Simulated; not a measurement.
# NiHO2: which magnetic order is lowest

Wanted: the moments of NiHO2 and the energy of each order that was tried.

Program: an electronic-structure code. Level of theory: PBEsol with U = 7.8 eV on Ni d; plane-wave spin-polarised DFT, collinear, default PAW files, self-consistent single point. Results are calculated unless marked as measured.

### 1. Starting point

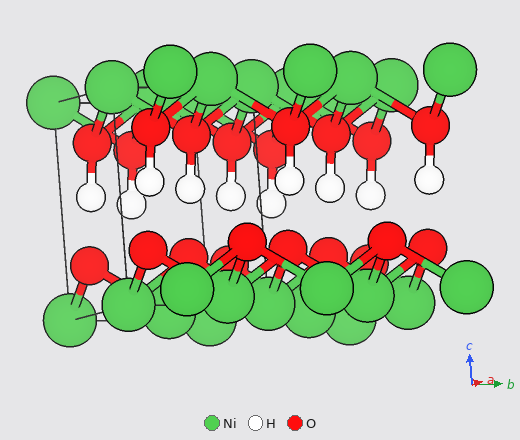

Start, viewed slightly off an axis; nickel green, hydrogen white, oxygen red. 2×2×1 cells are drawn. This picture shows the conventional cell, with its axes. Some periodic images of atoms are drawn too.

As a file:

```cif
data_structure
_symmetry_space_group_name_H-M 'Cm'
_symmetry_Int_Tables_number 8
_cell_length_a 5.3518
_cell_length_b 2.8525
_cell_length_c 4.5488
_cell_angle_alpha 90.000
_cell_angle_beta 104.455
_cell_angle_gamma 90.000
_cell_volume 67.24
loop_
_atom_site_label
_atom_site_type_symbol
_atom_site_symmetry_multiplicity
_atom_site_Wyckoff_symbol
_atom_site_fract_x
_atom_site_fract_y
_atom_site_fract_z
_atom_site_occupancy
Ni1 Ni 2 a 0.49776 0.50000 0.00246 1
H1 H 2 a 0.00821 0.50000 0.53184 1
O1 O 2 a 0.09870 0.50000 0.77444 1
O2 O 2 a 0.39533 0.00000 0.22451 1
```

### 2. Start 1: ferro +

A self-consistent run from these starting moments shows which magnetic state they lead to.

All moments start parallel, the simplest order.

input.yaml reads:

```yaml
crystal:
  lattice:
    - [2.675885, -1.426253, 0.0]
    - [2.675885, 1.426253, 0.0]
    - [-1.135468, 0.0, 4.404821]
  atoms:
    - { symbol: Ni, position: [0.002238, 0.002238, 0.997543], spin: 2.0 }
    - { symbol: H, position: [0.491793, 0.491793, 0.468158] }
    - { symbol: O, position: [0.401296, 0.401296, 0.225562] }
    - { symbol: O, position: [0.604673, 0.604673, 0.775487] }
magnetization:
  spin_polarized: true
kpoints:
  mp_grid: { grid: [12, 12, 6] }
hamiltonian:
  xc: pbesol
  hubbard: { sites: [{ species: Ni, l: d, u_eff: 7.8 }] }
scf:
  occupations: { method: fermi_dirac, width: 0.05 }
checkpoint:
  write: ground.run
  compress: false
  write_wavefunctions: false
  write_every: 100000
```

Run with:

```sh
> dft run input.yaml --threads 2 --pin off --max-ram 5120MiB --backend cpu --events-out ev --progress --plain --runs-dir out
```

Numbers of over 12 decimals in the logs are rounded to 6 here.

The log of the run:

```text
Ni: projections on atomic orbitals take those of the free atom [Ne] 3s2 3p6 3d8 4s2, of charge +0.00 (hamiltonian.pseudopotentials.projection_atoms); the dataset's partial waves leave at most 1.6e-6 of an orbital's norm unspanned inside its sphere
H: projections on atomic orbitals take those of the free atom 1s1, of charge +0.00 (hamiltonian.pseudopotentials.projection_atoms); the dataset's partial waves leave at most 1.2e-11 of an orbital's norm unspanned inside its sphere
O: projections on atomic orbitals take those of the free atom [He] 2s2 2p4, of charge +0.00 (hamiltonian.pseudopotentials.projection_atoms); the dataset's partial waves leave at most 1.9e-8 of an orbital's norm unspanned inside its sphere
Engine: dft, aarch64-unknown-linux-gnu
Pseudopotentials: kind: paw
Pseudopotential: Ni, paw, valence charge 18, recommended cutoff 420 eV (normal), Ni.paw
Pseudopotential: H, paw, valence charge 1, recommended cutoff 420 eV (normal), H.paw
Pseudopotential: O, paw, valence charge 6, recommended cutoff 420 eV (normal), O.paw
Functional definition: PBEsol
  exchange = pbesol_x
  correlation = pbesol_c
Crystal: 4 atoms, lattice volume = 33.622 Å³
Basis set: ecut = 420 eV, 643 PW (Γ)
Bands: 21, of which v1, the nominal top of the filled ones, is band 16 counted from 1 (15 counted from 0)
Symmetry: 2 space group operations
Space group: Cm (ITA 8), of the structure as read, at distance tolerance 3.2e-5 Å
Magnetic group: BNS 8.32 (UNI 39), of the structure as read, at distance tolerance 3.2e-5 Å
k-points: 242 of 864 (time reversal used)
Non-local potential: Ni, projectors of the file, l = 0: 3, l = 1: 2, l = 2: 3, l = 3: 1
Non-local potential: H, projectors of the file, l = 0: 2, l = 1: 1
Non-local potential: O, projectors of the file, l = 0: 2, l = 1: 2, l = 2: 1
PAW form: soft (Blöchl's): semilocal exchange-correlation on the pseudo side does not see the compensation charge
PAW frozen core: Ni, regenerated for the run's functional, and the local potential with it (the file was generated under x = pbe(κ = 0.804, μ = 0.219515), c = pbe(β = 0.066725))
PAW frozen core: O, regenerated for the run's functional, and the local potential with it (the file was generated under x = pbe(κ = 0.804, μ = 0.219515), c = pbe(β = 0.066725))
PAW one-centre angular grid: Ni, 590 points (default); XC on 64 Gauss nodes
PAW one-centre angular grid: H, 110 points (default); XC on 64 Gauss nodes
PAW one-centre angular grid: O, 110 points (default); XC on 64 Gauss nodes
Initial density: superposition of atomic densities (chi_scale 0.1, normalization cell, long waves kept (reshape's long-wave potential 0.13 eV rms))
Starting moments: Σ|m| = 2 μB on 1 of 4 sites
Initial wavefunctions: pseudopotential atomic-orbital guess
Functional: x = pbesol(κ = 0.804, μ = 0.123457), c = pbesol(β = 0.046)
SCF iter   1: F=—  HF=-6943.925310 eV  |F-HF|=—  |Δ(HF+E_count)|=         —  Δρ=3.59e-1 (↑1.01e-1 ↓3.59e-1)  dr2=5.72e1  dr2_m=6.06e0  M=0.382 μB ∫|m|=0.394 μB  β_m=0.30  ethr=3.10e-3  ⟨swp⟩=5.1  Hψ=42158  notcnv=0
preconditioner: auto → Kerker (q_TF=auto, 2.692 Å⁻¹)  [metal: Δε(μ)=0.002 eV  Ē_g=16.769 eV  σ=0.050 eV  W_gap=0.01  n_scr=10 (ndim 8)  ℏωp=30.7 eV  f_vac=0.030  D(μ)=2.13/eV (n_scr^D=24)]
spin=Collinear: Kerker preconditioning applied to the charge; magnetization (m = ρ↑ − ρ↓) channel mixes plain (no charge-response kernel on spin).
SCF iter   2: F=—  HF=-6936.712145 eV  |F-HF|=—  |Δ(HF+E_count)|=    7.21e0  Δρ=6.26e-2 (↑6.13e-2 ↓6.26e-2)  dr2=2.73e0  dr2_m=4.32e-1  M=1.005 μB ∫|m|=1.105 μB  β_m=0.30  ethr=3.10e-3  ⟨swp⟩=3.9  Hψ=29774  notcnv=0  defer=24
SCF iter   3: F=—  HF=-6936.870367 eV  |F-HF|=—  |Δ(HF+E_count)|=   1.58e-1  Δρ=4.74e-2 (↑3.56e-2 ↓4.74e-2)  dr2=1.57e0  dr2_m=2.07e-1  M=1.000 μB ∫|m|=1.133 μB  β_m=1.00  ethr=3.10e-3  ⟨swp⟩=2.5  Hψ=21215  notcnv=0  defer=253
SCF iter   4: F=—  HF=-6936.969121 eV  |F-HF|=—  |Δ(HF+E_count)|=   9.88e-2  Δρ=2.16e-2 (↑1.60e-2 ↓2.16e-2)  dr2=4.89e-1  dr2_m=2.84e-2  M=1.000 μB ∫|m|=1.239 μB  β_m=1.00  ethr=3.10e-3  ⟨swp⟩=2.6  Hψ=18731  notcnv=0  defer=258
SCF iter   5: F=—  HF=-6937.391435 eV  |F-HF|=—  |Δ(HF+E_count)|=   4.22e-1  Δρ=2.30e-2 (↑1.09e-2 ↓2.30e-2)  dr2=2.75e-1  dr2_m=2.57e-2  M=1.000 μB ∫|m|=1.341 μB  β_m=1.00  ethr=1.58e-3  ⟨swp⟩=2.5  Hψ=19824  notcnv=0  defer=311
SCF iter   6: F=—  HF=-6937.588377 eV  |F-HF|=—  |Δ(HF+E_count)|=   1.97e-1  Δρ=6.31e-3 (↑4.64e-3 ↓6.31e-3)  dr2=2.37e-2  dr2_m=2.49e-3  M=1.000 μB ∫|m|=1.383 μB  β_m=1.00  ethr=8.88e-4  ⟨swp⟩=2.6  Hψ=18830  notcnv=0  defer=364
SCF iter   7: F=—  HF=-6937.744611 eV  |F-HF|=—  |Δ(HF+E_count)|=   1.56e-1  Δρ=1.42e-2 (↑1.42e-2 ↓8.86e-3)  dr2=1.14e-1  dr2_m=2.74e-3  M=1.000 μB ∫|m|=1.419 μB  β_m=0.30  ethr=7.65e-5  ⟨swp⟩=2.3  Hψ=22661  notcnv=0  defer=399
Mixer restart at iter 7: flushing history
spin-set hold released at iteration 7 (site moments contracting): the magnetisation degrees of freedom join the quasi-Newton model from the next iteration; the mixer history was flushed
SCF iter   8: F=—  HF=-6937.837495 eV  |F-HF|=—  |Δ(HF+E_count)|=   9.29e-2  Δρ=7.43e-3 (↑7.43e-3 ↓5.20e-3)  dr2=7.10e-3  dr2_m=8.53e-3  M=1.000 μB ∫|m|=1.470 μB  β_m=0.61  ethr=7.65e-5  ⟨swp⟩=2.6  Hψ=16081  notcnv=0  defer=398
SCF iter   9: F=—  HF=-6937.970001 eV  |F-HF|=—  |Δ(HF+E_count)|=   1.33e-1  Δρ=1.14e-2 (↑1.14e-2 ↓4.74e-3)  dr2=1.47e-2  dr2_m=1.51e-2  M=1.000 μB ∫|m|=1.567 μB  β_m=0.79  ethr=2.29e-5  ⟨swp⟩=2.3  Hψ=19664  notcnv=0  defer=398
[...]
SCF iter  14: F=—  HF=-6938.024323 eV  |F-HF|=—  |Δ(HF+E_count)|=   7.67e-4  Δρ=5.84e-4 (↑1.99e-4 ↓5.84e-4)  dr2=1.35e-4  dr2_m=3.16e-5  M=1.000 μB ∫|m|=1.854 μB  β_m=0.88  ethr=1.21e-5  ⟨swp⟩=1.8  Hψ=11305  notcnv=0  defer=394
SCF iter  15: F=—  HF=-6938.024368 eV  |F-HF|=—  |Δ(HF+E_count)|=   4.46e-5  Δρ=4.44e-4 (↑9.97e-5 ↓4.44e-4)  dr2=5.99e-5  dr2_m=1.15e-5  M=1.000 μB ∫|m|=1.842 μB  β_m=0.94  ethr=4.35e-7  ⟨swp⟩=2.0  Hψ=15096  notcnv=0  defer=394
SCF iter  16: F=—  HF=-6938.024392 eV  |F-HF|=—  |Δ(HF+E_count)|=   2.37e-5  Δρ=1.13e-4 (↑6.65e-5 ↓1.13e-4)  dr2=6.23e-6  dr2_m=4.05e-7  M=1.000 μB ∫|m|=1.847 μB  β_m=0.97  ethr=1.93e-7  ⟨swp⟩=1.8  Hψ=12114  notcnv=0  defer=394
SCF iter  17: F=—  HF=-6938.024395 eV  |F-HF|=—  |Δ(HF+E_count)|=   3.34e-6  Δρ=3.79e-5 (↑1.21e-5 ↓3.79e-5)  dr2=3.19e-7  dr2_m=1.18e-7  M=1.000 μB ∫|m|=1.848 μB  β_m=0.98  ethr=2.01e-8  ⟨swp⟩=2.2  Hψ=15097  notcnv=0  defer=394
SCF iter  18: F=—  HF=-6938.024398 eV  |F-HF|=—  |Δ(HF+E_count)|=   3.10e-6  Δρ=3.12e-5 (↑1.27e-5 ↓3.12e-5)  dr2=2.22e-7  dr2_m=6.35e-8  M=1.000 μB ∫|m|=1.848 μB  β_m=0.99  ethr=3.23e-10  ⟨swp⟩=3.0  Hψ=26864  notcnv=0
SCF iter  19: F=—  HF=-6938.024400 eV  |F-HF|=—  |Δ(HF+E_count)|=   1.79e-6  Δρ=3.23e-5 (↑3.23e-5 ↓2.35e-5)  dr2=6.45e-7  dr2_m=3.58e-8  M=1.000 μB ∫|m|=1.848 μB  β_m=1.00  ethr=7.16e-10  ⟨swp⟩=2.0  Hψ=17423  notcnv=0  defer=394
SCF iter  20: F=—  HF=-6938.024400 eV  |F-HF|=—  |Δ(HF+E_count)|=   3.87e-7  Δρ=1.29e-5 (↑9.62e-6 ↓1.29e-5)  dr2=1.10e-7  dr2_m=6.70e-9  M=1.000 μB ∫|m|=1.848 μB  β_m=1.00  ethr=7.16e-10  ⟨swp⟩=2.1  Hψ=16171  notcnv=0  defer=394
SCF iter  21: F=-6938.024400 eV  HF=-6938.024400 eV  |F-HF|=4.09e-8  |Δ(HF+E_count)|=   1.95e-7  Δρ=9.61e-6 (↑8.09e-6 ↓9.61e-6)  dr2=6.12e-8  dr2_m=2.69e-9  M=1.000 μB ∫|m|=1.848 μB  ethr=3.23e-10  ⟨swp⟩=2.8  Hψ=22971  notcnv=0
SCF 1 converged in 21 iterations: F = -6938.024400 eV  dr2 = 6.12e-8
  greatest PAW one-centre occupation: 1.001 electrons in one spin orbital (limit 2), on the Ni atom at site 0 (counted from 0), in its partial waves of l = 1
Symmetry: 1 space group operations
k-points: 436 of 864 (time reversal used)
Initial density: read from a saved state, or passed on in memory by an earlier SCF of this step, an earlier step, the calling program or the single point that the run made first
Starting moments: Σ|m| = 2 μB on 1 of 4 sites; this step starts from the density that it was given
Initial wavefunctions: those read from a saved state, or passed on in memory by an earlier step or the calling program
iter 1 solved again at ethr=1.98e-10 eV; its pass at ethr=3.23e-6 eV (dr2=6.14e-8 eV) is discarded
SCF iter   1: F=—  HF=-6938.024400 eV  |F-HF|=—  |Δ(HF+E_count)|=         —  Δρ=9.65e-6 (↑8.10e-6 ↓9.65e-6)  dr2=6.16e-8  dr2_m=2.72e-9  M=1.000 μB ∫|m|=1.848 μB  ethr=1.98e-10  ⟨swp⟩=1.0  Hψ=99360  notcnv=0
preconditioner: auto → Kerker (q_TF=auto, 2.692 Å⁻¹)  [metal: Δε(μ)=0.003 eV  Ē_g=15.853 eV  σ=0.050 eV  W_gap=0.02  n_scr=10 (ndim 8)  ℏωp=30.7 eV  f_vac=0.124  D(μ)=0.50/eV (n_scr^D=2)]
spin=Collinear: Kerker preconditioning applied to the charge; magnetization (m = ρ↑ − ρ↓) channel mixes plain (no charge-response kernel on spin).
an SCF along what the orbitals of the run's state read of its open shells (or to have them read: on a GPU, or by another smearing), with 1 of the crystal's symmetry operations given up (436 k-points in place of 242), reached no lower state that the run goes on to. This is no proof of a minimum
SCF converged after 21 iterations
Magnetization: 1.0000 μB (16.0000 up, 15.0000 down)
Absolute magnetization: 1.8479 μB (∫|ρ↑−ρ↓|, with the PAW one-centre terms)
Spin contamination: 0.3137 ħ² per cell (⟨S²⟩ above its minimum at these occupations)
Per-site moments (μB) at R_I (Å): [(1.330443, 0.786077), (0.00273931, 0.449135), (-0.061073, 0.449135), (-0.176678, 0.568245)]
Free energy (F): -6938.024400 eV
Harris-Foulkes:  -6938.024400 eV  (|F-HF|=4.09e-8)
Internal energy: -6938.020034 eV  (E = F + TS)
E sigma→0 (E₀):  -6938.022217 eV
Entropy (-TS):   -0.004366 eV (-1.092 meV/atom)
Fermi energy:    7.427472 eV
--- Per-component energies (eV) ---
  E_band       = -511.678766
  E_kinetic    = 636.038493
  E_local      = -5634.393081  (includes V_loc(G=0)·N_el)
  E_nonlocal   = 733.718247
  E_hartree    = 2334.805209
  E_xc         = -236.148940
  E_vxc        = -304.041785  (∫ρ·V_xc dr)
  E_hubbard    = 1.985324  (on-site DFT+U / exact-exchange correction)
  E_vhub       = -27.926899  (the Hubbard potential's part of the band-sum identity)
  E_paw        = -1894.950288  (= ΣΔE_a)
  E_vpaw       = -584.687756  (= ΣTr[D̂ρ^β])
  E_aug_tail   = 0.004098  (compensation charges beyond the density's cutoff)
  E_ewald      = -2879.346960
  E_core_change = 0.267865  (= ΣΔE_core)
  E_smearing   = -0.004366  (= −TS)
  E_closure    = -0.000000  (closes the sum)
  Σ components = -6938.024400   (vs F -6938.024400, Δ=0.00e0)
Occupation matrices written to <dir>
```

The job ended after 54 s (2 threads of Arm Neoverse V1, shared host; peak memory 1.2 GiB; 1.7 min of CPU time).

Reading the cycles: dr2 is the Hartree energy of the density residual (eV), the measure of convergence; HF is the Harris–Foulkes estimate of the energy, which meets the free energy F at convergence.

Site moment by atom:

```csv
atom,site moment (μB)
Ni1,1.33
H2,0.00
O3,-0.06
O4,-0.18
```

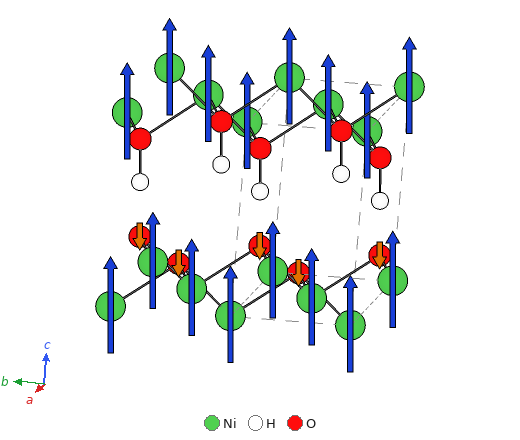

Site moment as arrows, the longest 1.33 μB. Up and down stand for the sign. Arrows give size and sign along the axis of quantisation, drawn up and down the page. Each arrow also spans its atom, so small moments look longer than they are. The two directions have two colours. 1×2×1 conventional cells are drawn. Some periodic images of atoms are drawn too.

The run ends ferromagnetic, with moments up to 1.33 μB.

### 3. Order 2, typed as antiferro q=(0,1/2,1/2) +−

Wavevectors q are in fractions of the reciprocal vectors of the first cell as typed.

Opposed moments come next.

To compare like with like, the orbital state of the lowest run so far is carried over.

This order needs a doubled cell of 8 atoms.

input.yaml reads:

```yaml
crystal:
  lattice:
    - [2.675885, -1.426253, 0.0]
    - [5.35177, 2.852506, 0.0]
    - [1.540417, 1.426253, 4.404821]
  atoms:
    - { symbol: Ni, position: [0.002238, 0.5023475, 0.997543], spin: 2.0 }
    - { symbol: Ni, position: [0.002238, 0.0023475, 0.997543], spin: -2.0 }
    - { symbol: H, position: [0.491793, 0.0118175, 0.468158] }
    - { symbol: H, position: [0.491793, 0.5118175, 0.468158] }
    - { symbol: O, position: [0.401296, 0.087867, 0.225562] }
    - { symbol: O, position: [0.401296, 0.587867, 0.225562] }
    - { symbol: O, position: [0.604673, 0.914593, 0.775487] }
    - { symbol: O, position: [0.604673, 0.414593, 0.775487] }
magnetization:
  spin_polarized: true
kpoints:
  mp_grid: { grid: [11, 6, 6] }
hamiltonian:
  xc: pbesol
  hubbard:
    occupation_matrices:
      a0_more:
        matrix:
          - [0.9973, 0.0014, 0.0, -0.0005, 0.0]
          - [0.0014, 0.9878, 0.0, 0.0073, 0.0]
          - [0.0, 0.0, 0.8724, 0.0, -0.0899]
          - [-0.0005, 0.0073, 0.0, 0.9907, 0.0]
          - [0.0, 0.0, -0.0899, 0.0, 0.9315]
      a0_less:
        matrix:
          - [0.9964, -0.0214, 0.0, 0.0169, 0.0]
          - [-0.0214, 0.4783, 0.0, 0.4112, 0.0]
          - [0.0, 0.0, 0.5203, 0.0, -0.3558]
          - [0.0169, 0.4112, 0.0, 0.672, 0.0]
          - [0.0, 0.0, -0.3558, 0.0, 0.7322]
    sites:
      - { site: 0, l: d, u_eff: 7.8, starting_ns: [{ spin: up, occupation_matrix: a0_more }, { spin: down, occupation_matrix: a0_less }] }
      - { site: 1, l: d, u_eff: 7.8, starting_ns: [{ spin: up, occupation_matrix: a0_less }, { spin: down, occupation_matrix: a0_more }] }
scf:
  occupations: { method: fermi_dirac, width: 0.05 }
  lower_state_search: "off"
checkpoint:
  write: ground.run
  compress: false
  write_wavefunctions: false
  write_every: 100000
output:
  write_density: true
  write_potential: true
  elf: true
  volumetric_format: npy
```

The log of the run:

```text
[...]
Crystal: 8 atoms, lattice volume = 67.244 Å³
Basis set: ecut = 420 eV, 1295 PW (Γ)
Bands: 41, of which v1, the nominal top of the filled ones, is band 31 counted from 1 (30 counted from 0)
Symmetry: 1 space group operations
[...]
k-points: 200 of 396 (time reversal used)
[...]
Starting moments: Σ|m| = 4 μB on 2 of 8 sites
Starting magnetic order: antiferromagnet; a translation exchanges its spin sublattices: spin-degenerate at every k-point
[...]
the translation (0, 0.5, 0) carries every atom to within crystal.symmetry.tolerance of an atom of its element with the starting moment reversed, but both spin channels are solved: the dense FFT box has an odd point count along it
SCF iter   1: F=—  HF=-13885.806423 eV  |F-HF|=—  |Δ(HF+E_count)|=         —  Δρ=2.16e-1 (↑2.16e-1 ↓2.16e-1)  dr2=8.06e1  dr2_m=7.07e0  M=0.000 μB ∫|m|=1.485 μB  β_m=0.30  ethr=3.10e-3  ⟨swp⟩=5.6  Hψ=59986  notcnv=0  defer=32
[...]
SCF iter   2: F=—  HF=-13876.847090 eV  |F-HF|=—  |Δ(HF+E_count)|=    8.96e0  Δρ=6.72e-2 (↑6.72e-2 ↓6.72e-2)  dr2=4.31e0  dr2_m=6.97e-1  M=0.000 μB ∫|m|=3.094 μB  β_m=0.30  ethr=3.10e-3  ⟨swp⟩=4.0  Hψ=44084  notcnv=0  defer=940
[...]
spin=Collinear: Resta preconditioning applied to the charge; magnetization (m = ρ↑ − ρ↓) channel mixes plain (no charge-response kernel on spin).
SCF iter   3: F=—  HF=-13876.068810 eV  |F-HF|=—  |Δ(HF+E_count)|=   7.78e-1  Δρ=3.88e-2 (↑3.88e-2 ↓3.88e-2)  dr2=1.99e0  dr2_m=3.11e-1  M=-0.000 μB ∫|m|=3.071 μB  β_m=0.30  ethr=3.10e-3  ⟨swp⟩=3.0  Hψ=30546  notcnv=0  defer=1306
[...]
SCF iter  20: F=-13875.935467 eV  HF=-13875.935467 eV  |F-HF|=3.18e-9  |Δ(HF+E_count)|=   3.38e-7  Δρ=7.84e-6 (↑7.84e-6 ↓6.18e-6)  dr2=8.37e-8  dr2_m=7.80e-9  M=-0.000 μB ∫|m|=3.244 μB  ethr=1.61e-10  ⟨swp⟩=2.7  Hψ=51366  notcnv=0
SCF 1 converged in 20 iterations: F = -13875.935467 eV  dr2 = 8.37e-8
[...]
SCF converged after 20 iterations
Magnetization: -0.0000 μB (31.0000 up, 31.0000 down)
Absolute magnetization: 3.2691 μB (∫|ρ↑−ρ↓|, with the PAW one-centre terms)
[...]
Per-site moments (μB) at R_I (Å): [(1.268301, 0.786077), (-1.268305, 0.786077), (-0.00177207, 0.449135), (0.00177197, 0.449135), (-0.015280, 0.449135), (0.015277, 0.449135), (-0.021970, 0.568245), (0.021968, 0.568245)]
Free energy (F): -13875.935467 eV
[...]
Internal energy: -13875.932146 eV  (E = F + TS)
E sigma→0 (E₀):  -13875.933807 eV
Entropy (-TS):   -0.003321 eV (-0.415 meV/atom)
Fermi energy:    7.369749 eV
[...]
--- Specified on-site occupations, and those of the state reported ---
  electrons in the specified blocks: 16.3578 specified, 16.3573 found
  site 0 (l=d) ↑: largest change of an orbital's occupation 0.0456; electrons 4.7797 specified, 4.7468 found; spectral distance 0.0456
  site 1 (l=d) ↓: largest change of an orbital's occupation 0.0455; electrons 4.7797 specified, 4.7468 found; spectral distance 0.0456
[...]
--- Band table (eV; the first three rows and the last of 400) ---
  k-point 0 ↑: bands = [... 27 lower, 5.9845, 6.1374, 6.5303, 7.0303, 8.1635, 10.8938, 11.3190, 12.8999, ... 6 higher]
  k-point 1 ↑: bands = [... 27 lower, 6.0600, 6.0824, 6.3044, 7.1467, 8.1451, 10.8918, 11.3178, 13.3205, ... 6 higher]
  k-point 2 ↑: bands = [... 27 lower, 5.7176, 6.2109, 6.3650, 7.2763, 8.1341, 10.8850, 11.2982, 14.2045, ... 6 higher]
  k-point 199 ↓: bands = [... 27 lower, 5.0951, 5.3864, 5.9659, 7.0426, 8.0793, 10.8205, 11.2364, 16.7844, ... 6 higher]
Occupation matrices written to <dir>
```

It took 2.1 min on 2 threads; peak memory 1.1 GiB; 4.1 min of CPU time.

Site moment by atom:

```csv
atom,site moment (μB)
Ni1,1.27
Ni2,-1.27
H3,0.00
H4,0.00
O5,-0.02
O6,0.02
O7,-0.02
O8,0.02
```

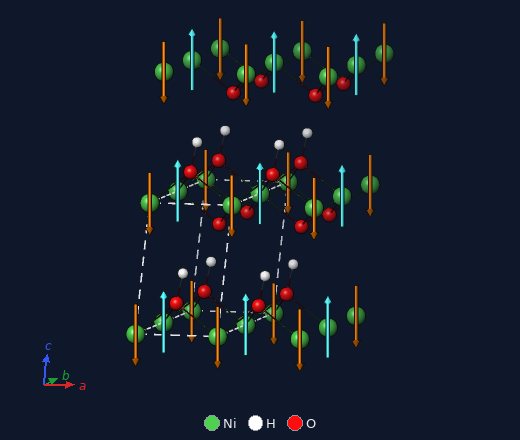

Site moment as arrows, the longest 1.27 μB. Up and down stand for the sign. Arrows give size and sign along the axis of quantisation, drawn up and down the page. The two directions have two colours. Bonds to atoms that aren't drawn are left out. 2×1×2 cells are drawn. Some periodic images of atoms are drawn too.

The run ends antiferromagnetic, with moments up to 1.27 μB, 14.2 meV an atom above the first run in free energy.

(Continued in part 2 of 2.)

[Logs and program files are shortened in this print: banners, set-up blocks, solver, clock and traceback lines can be left out without a mark of their own.]

[Logs are printed without paths, hosts, clocks, repeated set-up lines and the standing remarks that a program may print on its own settings, such as how far it seeks lower states.]

[Hosts, paths, dates, database ids (printed as entryN), source tags and the programs' standing remarks are cut or masked in the printed files.]

[Where a cell is said to come from a database of computed structures, the database is the Materials Project.]
